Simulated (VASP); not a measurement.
# Band structure of InBi, by element

InBi in the tetragonal space group P4/nmm, a = 4.904 Å and c = 4.847 Å. A PBEsol calculation by VASP (6 × 6 × 6 k-points). The size of the dots shows how much of each state lies on each element, as shares of the weight projected on atoms.

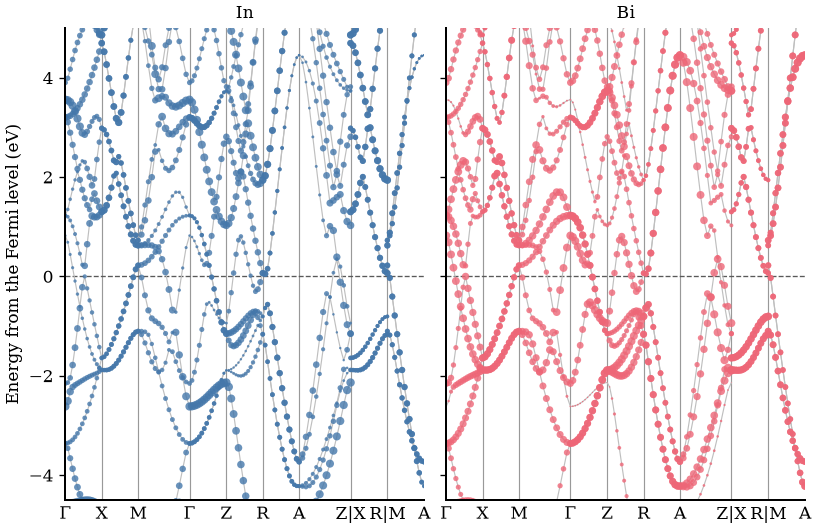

Within 0.3 eV of the Fermi level the states on these lines have 57 % of their weight on Bi and 43 % on In. The run leaves out spin–orbit coupling, which for Bi and In splits and shifts bands noticeably.

The run (VASP, SCF and bands, PBEsol, InBi, 4 atoms, k-mesh 6×6×6, cutoff 400 eV) took 34 s on 4 MPI ranks of AMD EPYC 9R45 (Zen 5), shared host.
